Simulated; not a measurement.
# Si2H5O2 radical: reading failed and doubtful runs

3 inputs were typed for Si2H5O2 radical. Each is run as it stands; the log then has to tell whether the result can be used.

Computed with an electronic-structure code, Gaussian basis. Level: the settings change from run to run.

### 1 The molecule

An earlier PBE0-D4 in a triple-zeta def2 set relaxation fixed the geometry.

SMILES `O[Si](O)[SiH3]`, 9 atoms, charge 0, spin multiplicity 2.

Atoms are counted from 1 here; the program's logs count them from 0.

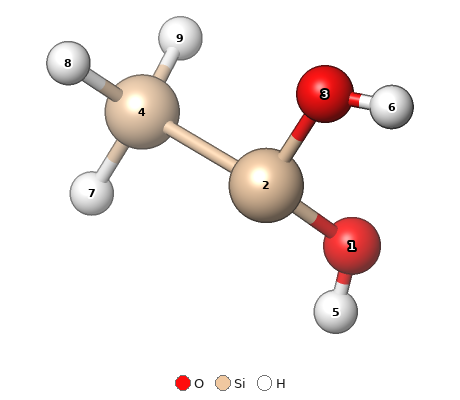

The structure; oxygen red, silicon light orange, hydrogen white; atoms are numbered from 1 in the order of the file.

### 2 Input 1

The input, in.yaml:

```yaml
crystal:
  periodic: [false, false, false]
  atoms:
    - {symbol: O, position_ang: [-1.320448, 1.829074, -0.481434]}
    - {symbol: Si, position_ang: [-0.251412, 0.289130, -0.875048]}
    - {symbol: O, position_ang: [1.593211, 1.282625, -0.625466]}
    - {symbol: Si, position_ang: [0.179297, -1.392613, 0.264096]}
    - {symbol: H, position_ang: [-2.245352, 1.374407, -0.455981]}
    - {symbol: H, position_ang: [1.519326, 2.104515, -0.570708]}
    - {symbol: H, position_ang: [-1.034200, -2.172625, 0.377145]}
    - {symbol: H, position_ang: [1.014334, -2.365448, 0.095120]}
    - {symbol: H, position_ang: [0.509161, -1.320942, 1.954628]}
basis:
  gaussian: {orbitals: def2-mTZVPP}
magnetization: {spin_polarized: true, initial_magnetization: 3}
hamiltonian: {xc: {name: HF}}
correlation: {method: mp2, frozen_orbitals: {O: 9}}
output: {forces: true}
```

Command:

```sh
> dft run in.yaml --threads 4 --pin off --events-out ev --progress --plain --max-ram 10444MiB
```

The log of the run:

```text
Functional definition: HF
  name "HF"
  cite "Fock, Z. Phys. 61, 126 (1930) doi:10.1007/BF01340294"
  parent pbe
  exchange = exact_x
  correlation = 0
Error: "frozen_orbitals" has no count for Si
```

Run time: 0.05 s. Hardware: 4 threads of Arm Neoverse V2, shared host.

**Diagnosis.** Refused before any calculation. Frozen orbitals are typed for one element alone, and the program wants a count for each. It also asks for charge 0 and multiplicity 4, another species or state than the molecule above. Its coordinates are also moved off the relaxed structure. To mend it, leave frozen_orbitals out, or give every element a count that its core really has, and set charge and spin to those of the species named.

### 3 Input 2

The input, in.yaml:

```yaml
crystal:
  periodic: [true, true, true]
  atoms:
    - {symbol: O, position_ang: [-1.122134, 1.622444, -0.267443]}
    - {symbol: Si, position_ang: [0.024057, 0.532226, -0.765759]}
    - {symbol: O, position_ang: [1.473202, 1.273789, -0.525774]}
    - {symbol: Si, position_ang: [0.064324, -1.456452, 0.512112]}
    - {symbol: H, position_ang: [-2.020295, 1.474247, -0.569142]}
    - {symbol: H, position_ang: [1.506237, 2.222275, -0.670995]}
    - {symbol: H, position_ang: [-1.268565, -2.103319, 0.362570]}
    - {symbol: H, position_ang: [1.095634, -2.364984, -0.054868]}
    - {symbol: H, position_ang: [0.336142, -1.246525, 1.962198]}
basis:
  gaussian: {orbitals: def2-TZVPP}
magnetization: {spin_polarized: true, initial_magnetization: 1}
hamiltonian: {xc: {name: BHLYP}}
output: {forces: true}
```

The command is unchanged.

The log of the run:

```text
Error: YAML parse error: error: line 2 column 3: crystal: missing field `lattice` (a structure is typed as `lattice` and `atoms`, a molecule's as `atoms` in Å alone, or read from a run's directory, `checkpoint`)
 --> <input>:2:3
  |
1 | crystal:
2 |   periodic: [true, true, true]
  |   ^ crystal: missing field `lattice` (a structure is typed as `lattice` and `atoms`, a molecule's as `atoms` in Å alone, or read from a run's directory, `checkpoint`)
3 |   atoms:
4 |     - {symbol: O, position_ang: [-1.122134, 1.622444, -0.267443]}
  |
```

Run time: 0.05 s. Hardware: 4 threads of Arm Neoverse V2, shared host.

What is wrong: Refused before any calculation. The molecule is marked periodic without a cell. To mend it, set periodic to false, or give a lattice.

### 4 Input 3

The input, in.yaml:

```yaml
crystal:
  periodic: [true, true, true]
  atoms:
    - {symbol: O, position_ang: [-1.122134, 1.622444, -0.267443]}
    - {symbol: Si, position_ang: [0.024057, 0.532226, -0.765759]}
    - {symbol: O, position_ang: [1.473202, 1.273789, -0.525774]}
    - {symbol: Si, position_ang: [0.064324, -1.456452, 0.512112]}
    - {symbol: H, position_ang: [-2.020295, 1.474247, -0.569142]}
    - {symbol: H, position_ang: [1.506237, 2.222275, -0.670995]}
    - {symbol: H, position_ang: [-1.268565, -2.103319, 0.362570]}
    - {symbol: H, position_ang: [1.095634, -2.364984, -0.054868]}
    - {symbol: H, position_ang: [0.336142, -1.246525, 1.962198]}
basis:
  gaussian: {orbitals: cc-pVTZ}
magnetization: {spin_polarized: true, initial_magnetization: 1}
hamiltonian: {xc: {name: wB97X}}
accuracy: high
```

Same command.

The log of the run:

```text
Error: YAML parse error: error: line 2 column 3: crystal: missing field `lattice` (a structure is typed as `lattice` and `atoms`, a molecule's as `atoms` in Å alone, or read from a run's directory, `checkpoint`)
 --> <input>:2:3
  |
1 | crystal:
2 |   periodic: [true, true, true]
  |   ^ crystal: missing field `lattice` (a structure is typed as `lattice` and `atoms`, a molecule's as `atoms` in Å alone, or read from a run's directory, `checkpoint`)
3 |   atoms:
4 |     - {symbol: O, position_ang: [-1.122134, 1.622444, -0.267443]}
  |
```

Run time: 0.05 s. Hardware: 4 threads of Arm Neoverse V2, shared host.

Diagnosis: Refused before any calculation. The molecule is marked periodic without a cell. Fix: set periodic to false, or give a lattice.

### 5 How the tries ended

```csv
input,level,ended,cause,time
1,MP2/def2-mTZVPP,refused,"frozen orbitals are typed for one element alone, and the program wants a count for each",0.05 s
2,BHLYP/def2-TZVPP,refused,the molecule is marked periodic without a cell,0.05 s
3,wB97X/cc-pVTZ,refused,the molecule is marked periodic without a cell,0.05 s
```

3 refused. A refusal costs next to no computing time.
